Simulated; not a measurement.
# Zone-centre vibrations of CsI

CsI, cubic, space group Pm3̄m (No. 221), with a = 4.507 Å. Zone-centre modes computed with PBEsol by linear response (a plane-wave cutoff of 420 eV and 6 × 6 × 6 k-points), at the computed lattice constants. Each line is drawn with a width of 4 cm⁻¹, chosen for the plot; the lines are those of transverse modes, and the longitudinal ones of polar modes lie higher.

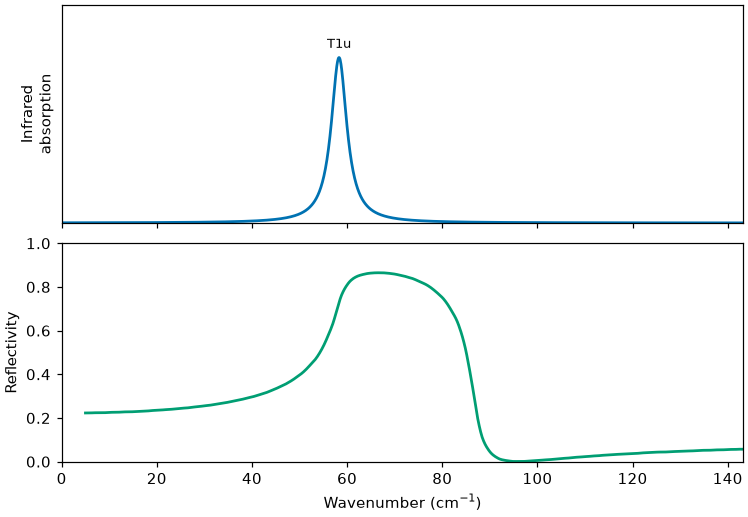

With two atoms in the primitive cell there are 3 optical modes. The two transverse ones lie at 58.3 cm⁻¹; the longitudinal one is lifted by its electric field. The vibrations raise the dielectric constant from 3.50 (electrons alone) to 7.75. By the Lyddane–Sachs–Teller relation the longitudinal partner of the single infrared mode then lies at 87 cm⁻¹. More than 80 % of the light is reflected from about 60 to 75 cm⁻¹: the reststrahlen band. The reflectivity treats each mode as an oscillator whose damping is assumed to be 2 % of its frequency.

Run time: 10 s on 4 threads of Arm Neoverse V2, shared host (DFPT phonons, PBEsol, CsI, 2 atoms, k-mesh 6×6×6, cutoff 420 eV).
